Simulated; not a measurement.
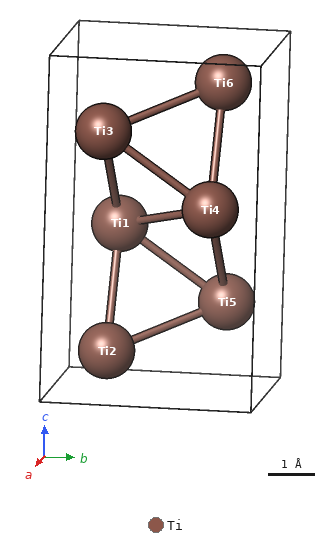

Figure 1. The input geometry (ball-and-stick view of the reduced cell, seen slightly off an axis; atoms are numbered from 1 in the order of the input). An atom can appear more than once, as a periodic image.

Ti: geometry relaxation (part 1 of 2)

- system: Ti (P-1, 6 atoms in the cell)
- method: DFT PBE, scalar-relativistic, plane waves, PAW, no spin polarisation

The structure derives from an entry of the Crystallography Open Database. It belongs to a series of runs on one base structure; here: film's bulk on the substrate's plane, third vector and atoms relaxed. Figures and captions count atoms from 1; the log counts them from 0 in places.

## Input
```yaml
crystal:
  lattice:
    - [5.7610695454, 0.0, 0.0]
    - [-2.8805347727, 8.6416043181, 0.0]
    - [-1.6969531852, 1.108395371, 2.1492834567]
  atoms:
    - { symbol: Ti, position: [0.25, 0.4444444444, 0.5833333333] }
    - { symbol: Ti, position: [0.25, 0.1111111111, 0.5833333333] }
    - { symbol: Ti, position: [0.25, 0.7777777778, 0.5833333333] }
    - { symbol: Ti, position: [0.75, 0.5555555556, 0.4166666667] }
    - { symbol: Ti, position: [0.75, 0.2222222222, 0.4166666667] }
    - { symbol: Ti, position: [0.75, 0.8888888889, 0.4166666667] }
basis:
  ecutwfc: 420
kpoints:
  mp_grid: { grid: [7, 4, 16] }
hamiltonian:
  xc: pbe
scf:
  occupations: { method: gaussian, width: 0.1 }
output:
  forces: true
  stress: true
  eigenvalues: true
relax:
  adjacent_minimum: "off"
  f_tol: 0.01
  max_steps: 50
  cell: { fix: [a, b, gamma], stress_tol: 0.1 }
```

Run on 8 threads of Arm Neoverse V1, 24 GiB of memory available, shared host.

Launched with:
```bash
dft run input.yaml --threads 8 --pin off --max-ram 20480MiB --backend cpu --events-out ev --progress --plain --runs-dir out
```

## Output
```
Engine: dft, aarch64-unknown-linux-gnu
Pseudopotentials: kind: paw
Pseudopotential: Ti, paw, valence charge 12, recommended cutoff 420 eV (normal), Ti.paw
Functional definition: PBE
  parameter kappa = 0.804
  parameter beta = 0.06672455060314922
  exchange = pbe_x(kappa = kappa, mu = beta*pi^2/3)
  correlation = pbe_c(beta = beta)
Crystal: 6 atoms, lattice volume = 107.002 Å³
Basis set: ecut = 420 eV, 2067 PW (Γ), exchange–correlation on 80×128×40 points (8 copies of the dense FFT grid, shifted against one another)
Bands: 44, of which v1, the nominal top of the filled ones, is band 36 counted from 1 (35 counted from 0)
Symmetry: 6 space group operations
Space group: P-1 (ITA 2), of the structure as read, at distance tolerance 4.7e-5 Å
k-points: 226 of 448
Non-local potential: Ti, projectors of the file, l = 0: 3, l = 1: 2, l = 2: 3, l = 3: 1
PAW form: soft (Blöchl's): semilocal exchange-correlation on the pseudo side does not see the compensation charge
PAW one-centre angular grid: Ti, 590 points (default); XC on 64 Gauss nodes
Initial density: superposition of atomic densities (neutral atoms: chi_scale 0, normalization atom), corrected by the library's trained network
Initial wavefunctions: pseudopotential atomic-orbital guess
Functional: x = pbe(κ = 0.804, μ = 0.2195149727645171), c = pbe(β = 0.06672455060314922)
SCF iter   1: F=—  HF=-14997.838079 eV  |F-HF|=—  |Δ(HF+E_count)|=         —  Δρ=4.17e-3  dr2=7.17e-3  ethr=1.77e-3  ⟨swp⟩=6.5  Hψ=39649  notcnv=0
preconditioner: auto → Kerker (q_TF=auto, 2.554 Å⁻¹)  [metal: Δε(μ)=0.002 eV  Ē_g=2.353 eV  σ=0.100 eV  W_gap=0.01  n_scr=28 (ndim 8)  ℏωp=17.6 eV  f_vac=0.000  D(μ)=7.26/eV (n_scr^D=76)]
SCF iter   2: F=—  HF=-14997.837821 eV  |F-HF|=—  |Δ(HF+E_count)|=   2.58e-4  Δρ=2.38e-3  dr2=2.97e-3  ethr=9.96e-6  ⟨swp⟩=2.1  Hψ=13759  notcnv=0
SCF iter   3: F=—  HF=-14997.838439 eV  |F-HF|=—  |Δ(HF+E_count)|=   6.18e-4  Δρ=5.15e-4  dr2=1.68e-4  ethr=4.13e-6  ⟨swp⟩=3.0  Hψ=19742  notcnv=0
SCF iter   4: F=—  HF=-14997.838417 eV  |F-HF|=—  |Δ(HF+E_count)|=   2.22e-5  Δρ=1.73e-4  dr2=2.05e-5  ethr=2.34e-7  ⟨swp⟩=2.1  Hψ=16580  notcnv=0
SCF iter   5: F=—  HF=-14997.838414 eV  |F-HF|=—  |Δ(HF+E_count)|=   3.01e-6  Δρ=5.13e-5  dr2=2.03e-6  ethr=2.84e-8  ⟨swp⟩=1.0  Hψ=9749  notcnv=0
SCF iter   6: F=-14997.838414 eV  HF=-14997.838414 eV  |F-HF|=4.91e-9  |Δ(HF+E_count)|=   2.95e-7  Δρ=7.97e-6  dr2=5.62e-8  ethr=1.39e-10  ⟨swp⟩=5.9  Hψ=39965  notcnv=0
SCF 1 converged in 6 iterations: F = -14997.838414 eV  dr2 = 5.62e-8
  greatest PAW one-centre occupation: 0.999 electrons in one spin orbital (limit 2), on the Ti atom at site 5 (counted from 0), in its partial waves of l = 0
relax step   1: F+E_penalty+E_count = -14997.83841381 eV  Δ(F+E_penalty+E_count) = +0.000e0 eV  max|allowed force component| = 1.480e-1 eV/Å  Δτ_max = 0.0000 Å  P = -2.640 GPa  Ω = 107.002 Å³  fix = [a, b, gamma]  reactions: a -5.046, b -4.904 GPa; gamma -0.632 GPa/rad  (6 SCF iters, dr2 threshold 1.00e-7 eV, accepted)
Crystal: 6 atoms, lattice volume = 108.687 Å³
Basis set: ecut = 420 eV, 2101 PW (Γ), exchange–correlation on 80×128×40 points (8 copies of the dense FFT grid, shifted against one another)
Initial density: handed on by an earlier stage of this run
Initial wavefunctions: those handed on with the density
iter 1 solved again at ethr=1.73e-5 eV; its pass at ethr=3.10e-3 eV (dr2=1.24e-2 eV) is discarded
SCF iter   1: F=—  HF=-14997.854948 eV  |F-HF|=—  |Δ(HF+E_count)|=         —  Δρ=4.30e-3  dr2=1.26e-2  ethr=1.73e-5  ⟨swp⟩=2.1  Hψ=55109  notcnv=0
preconditioner: auto → Kerker (q_TF=auto, 2.547 Å⁻¹)  [metal: Δε(μ)=0.002 eV  Ē_g=2.322 eV  σ=0.100 eV  W_gap=0.01  n_scr=28 (ndim 8)  ℏωp=17.4 eV  f_vac=0.000  D(μ)=7.63/eV (n_scr^D=86)]
SCF iter   2: F=—  HF=-14997.852269 eV  |F-HF|=—  |Δ(HF+E_count)|=   2.68e-3  Δρ=2.24e-3  dr2=3.93e-3  ethr=1.73e-5  ⟨swp⟩=2.0  Hψ=16603  notcnv=0
SCF iter   3: F=—  HF=-14997.851568 eV  |F-HF|=—  |Δ(HF+E_count)|=   7.01e-4  Δρ=3.89e-4  dr2=1.75e-4  ethr=5.46e-6  ⟨swp⟩=2.2  Hψ=16388  notcnv=0
SCF iter   4: F=—  HF=-14997.851556 eV  |F-HF|=—  |Δ(HF+E_count)|=   1.24e-5  Δρ=8.40e-5  dr2=3.96e-6  ethr=2.43e-7  ⟨swp⟩=2.9  Hψ=17458  notcnv=0
iter 5 did not close the SCF: its close was put off for the readings that it lacked (scf_convergence_deferred on its scf_iter line)
SCF iter   5: F=-14997.851556 eV  HF=-14997.851556 eV  |F-HF|=1.65e-8  |Δ(HF+E_count)|=   6.94e-7  Δρ=1.03e-5  dr2=9.06e-8  ethr=5.50e-9  ⟨swp⟩=2.1  Hψ=15580  notcnv=0
SCF iter   6: F=-14997.851556 eV  HF=-14997.851556 eV  |F-HF|=3.70e-9  |Δ(HF+E_count)|=   4.29e-9  Δρ=2.99e-6  dr2=7.14e-9  ethr=1.26e-10  ⟨swp⟩=3.1  Hψ=32295  notcnv=0
the search or the solves at the SCF's close seem to have found levels that the self-consistency loop had missed (the run counts 1). By its estimate they hold under 1e-12 electrons; where the run keeps them, the occupations were computed again with them
SCF 2 converged in 6 iterations: F = -14997.851556 eV  dr2 = 7.14e-9
relax step   2: F+E_penalty+E_count = -14997.85155637 eV  Δ(F+E_penalty+E_count) = -1.314e-2 eV  max|allowed force component| = 7.404e-2 eV/Å  Δτ_max = 0.0529 Å  P = -4.274 GPa  Ω = 108.687 Å³  energy of the carried Pulay correction = -1.431e-4 eV  fix = [a, b, gamma]  reactions: a -6.477, b -4.679 GPa; gamma -0.165 GPa/rad  (6 SCF iters, dr2 threshold 6.00e-7 eV, accepted)
Crystal: 6 atoms, lattice volume = 107.886 Å³
Basis set: ecut = 420 eV, 2085 PW (Γ), exchange–correlation on 80×128×40 points (8 copies of the dense FFT grid, shifted against one another)
iter 1 solved again at ethr=1.45e-6 eV; its pass at ethr=3.10e-3 eV (dr2=1.04e-3 eV) is discarded
SCF iter   1: F=—  HF=-14997.861880 eV  |F-HF|=—  |Δ(HF+E_count)|=         —  Δρ=1.29e-3  dr2=1.09e-3  ethr=1.45e-6  ⟨swp⟩=2.8  Hψ=57888  notcnv=0
preconditioner: auto → Kerker (q_TF=auto, 2.550 Å⁻¹)  [metal: Δε(μ)=0.004 eV  Ē_g=2.335 eV  σ=0.100 eV  W_gap=0.02  n_scr=28 (ndim 8)  ℏωp=17.5 eV  f_vac=0.000  D(μ)=7.49/eV (n_scr^D=82)]
SCF iter   2: F=—  HF=-14997.861651 eV  |F-HF|=—  |Δ(HF+E_count)|=   2.29e-4  Δρ=6.64e-4  dr2=3.12e-4  ethr=1.45e-6  ⟨swp⟩=2.0  Hψ=16726  notcnv=0
SCF iter   3: F=—  HF=-14997.861602 eV  |F-HF|=—  |Δ(HF+E_count)|=   4.86e-5  Δρ=1.15e-4  dr2=1.25e-5  ethr=4.33e-7  ⟨swp⟩=2.5  Hψ=16607  notcnv=0
iter 4 did not close the SCF: its close was put off for the readings that it lacked (scf_convergence_deferred on its scf_iter line)
SCF iter   4: F=-14997.861602 eV  HF=-14997.861602 eV  |F-HF|=3.56e-8  |Δ(HF+E_count)|=   2.03e-7  Δρ=2.37e-5  dr2=3.42e-7  ethr=1.74e-8  ⟨swp⟩=2.8  Hψ=16803  notcnv=0
iter 5 did not close the SCF: its close was put off for the readings that it lacked (scf_convergence_deferred on its scf_iter line)
SCF iter   5: F=-14997.861602 eV  HF=-14997.861602 eV  |F-HF|=7.90e-9  |Δ(HF+E_count)|=   7.60e-8  Δρ=5.37e-6  dr2=1.90e-8  ethr=4.75e-10  ⟨swp⟩=2.5  Hψ=15648  notcnv=0
SCF iter   6: F=-14997.861602 eV  HF=-14997.861602 eV  |F-HF|=3.27e-11  |Δ(HF+E_count)|=  9.15e-10  Δρ=1.03e-6  dr2=7.55e-10  ethr=2.64e-11  ⟨swp⟩=2.4  Hψ=29457  notcnv=0
SCF 3 converged in 6 iterations: F = -14997.861602 eV  dr2 = 7.55e-10
relax step   3: F+E_penalty+E_count = -14997.86160212 eV  Δ(F+E_penalty+E_count) = -1.005e-2 eV  max|allowed force component| = 6.652e-3 eV/Å  Δτ_max = 0.0139 Å  P = -3.528 GPa  Ω = 107.886 Å³  energy of the carried Pulay correction = -7.536e-5 eV  fix = [a, b, gamma]  reactions: a -5.957, b -4.558 GPa; gamma -0.376 GPa/rad  (6 SCF iters, dr2 threshold 6.00e-7 eV, accepted)
Initial wavefunctions: pseudopotential atomic-orbital guess (no wavefunctions were taken with the density)
iter 1 solved again at ethr=1.03e-6 eV; its pass at ethr=3.10e-3 eV (dr2=7.38e-4 eV) is discarded
SCF iter   1: F=—  HF=-14997.861644 eV  |F-HF|=—  |Δ(HF+E_count)|=         —  Δρ=9.68e-5  dr2=2.17e-7  ethr=1.03e-6  ⟨swp⟩=3.0  Hψ=60639  notcnv=0
eigensolver tolerance schedule: the retry pair's looser diagonalisation over-reported the residual by 3403.76 of it (diagonalisation noise at an unbounded share of the residual, at the tolerance the schedule requests for it); recorded, not acted on — ethr = c·dr2/N_el stays at c = 1.0e-1
preconditioner: auto → Kerker (q_TF=auto, 2.550 Å⁻¹)  [metal: Δε(μ)=0.004 eV  Ē_g=2.334 eV  σ=0.100 eV  W_gap=0.02  n_scr=28 (ndim 8)  ℏωp=17.5 eV  f_vac=0.000  D(μ)=7.50/eV (n_scr^D=82)]
SCF iter   2: F=—  HF=-14997.861664 eV  |F-HF|=—  |Δ(HF+E_count)|=   1.96e-5  Δρ=4.91e-5  dr2=5.61e-8  ethr=3.01e-10  ⟨swp⟩=2.4  Hψ=13945  notcnv=0
SCF iter   3: F=—  HF=-14997.861670 eV  |F-HF|=—  |Δ(HF+E_count)|=   6.36e-6  Δρ=8.28e-7  dr2=3.68e-10  ethr=7.79e-11  ⟨swp⟩=1.0  Hψ=9946  notcnv=0
iter 4 did not close the SCF: its close was put off for the readings that it lacked (scf_convergence_deferred on its scf_iter line)
SCF iter   4: F=-14997.861670 eV  HF=-14997.861670 eV  |F-HF|=0.00e0  |Δ(HF+E_count)|=  5.00e-10  Δρ=2.43e-7  dr2=4.83e-11  ethr=1.00e-12  ⟨swp⟩=2.6  Hψ=15797  notcnv=0
iter 5 did not close the SCF: its close was put off for the readings that it lacked (scf_convergence_deferred on its scf_iter line)
SCF iter   5: F=-14997.861670 eV  HF=-14997.861670 eV  |F-HF|=0.00e0  |Δ(HF+E_count)|=  1.82e-11  Δρ=5.95e-8  dr2=2.39e-12  ethr=1.00e-12  ⟨swp⟩=1.0  Hψ=9942  notcnv=0
iter 6 did not close the SCF: its close was put off for the readings that it lacked (scf_convergence_deferred on its scf_iter line)
SCF iter   6: F=-14997.861670 eV  HF=-14997.861670 eV  |F-HF|=5.46e-12  |Δ(HF+E_count)|=  5.46e-12  Δρ=1.84e-8  dr2=2.63e-13  ethr=1.00e-12  ⟨swp⟩=1.0  Hψ=9942  notcnv=0
iter 7 did not close the SCF: its close was put off for the readings that it lacked (scf_convergence_deferred on its scf_iter line)
SCF iter   7: F=-14997.861670 eV  HF=-14997.861670 eV  |F-HF|=1.82e-12  |Δ(HF+E_count)|=  1.09e-11  Δρ=4.73e-9  dr2=1.80e-14  ethr=1.00e-12  ⟨swp⟩=1.0  Hψ=9942  notcnv=0
SCF iter   8: F=-14997.861670 eV  HF=-14997.861670 eV  |F-HF|=1.82e-12  |Δ(HF+E_count)|=    0.00e0  Δρ=7.59e-10  dr2=6.14e-16  ethr=1.00e-12  ⟨swp⟩=1.1  Hψ=20925  notcnv=0
SCF 4 converged in 8 iterations: F = -14997.861670 eV  dr2 = 6.14e-16
relax step   4: F+E_penalty+E_count = -14997.86167032 eV  Δ(F+E_penalty+E_count) = -6.819e-5 eV  max|allowed force component| = 6.651e-3 eV/Å  Δτ_max = 0.0000 Å  P = -3.529 GPa  Ω = 107.886 Å³  fix = [a, b, gamma]  reactions: a -5.957, b -4.559 GPa; gamma -0.376 GPa/rad  stress off target by 8.55e-2 GPa on what of the cell is left free  SCF on the basis re-selected at this cell (its energy is not comparable with the rows above)  (8 SCF iters)
```

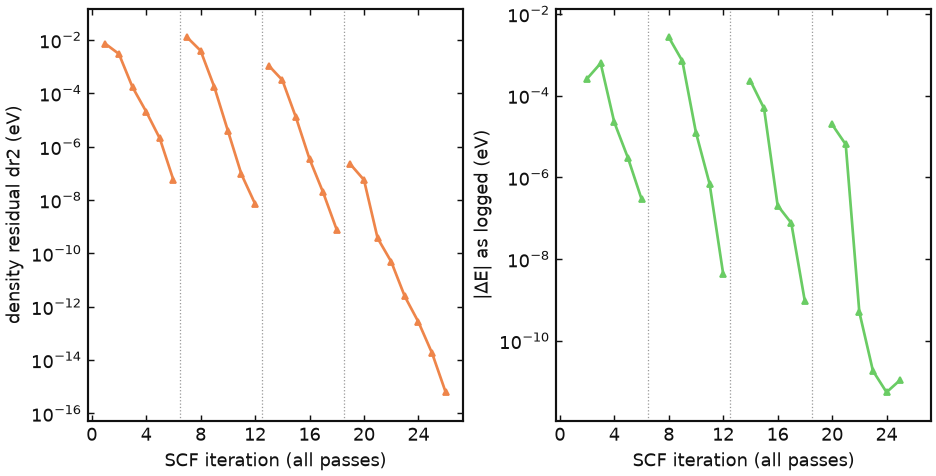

Figure 2. Convergence of the self-consistent field: density residual dr2 and size of the energy change against the SCF iteration. The dotted lines part the SCF passes of the relaxation: geometry steps, rejected trials and re-solves on a re-selected basis. The passes take 6, 6, 6 and 8 iterations.

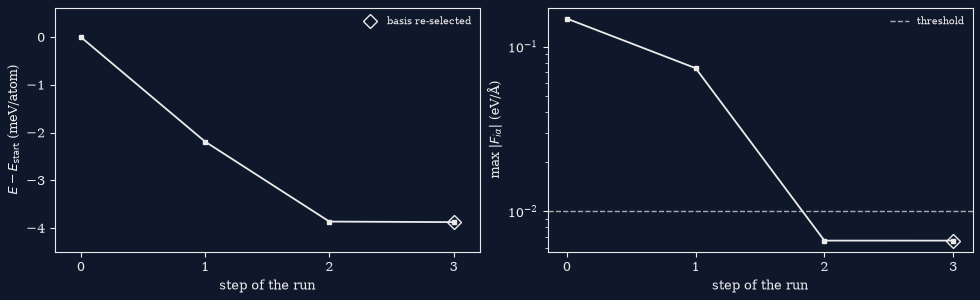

Figure 3. Progress of the relaxation, step by step (the first geometry is step 0 here and step 1 in the log).
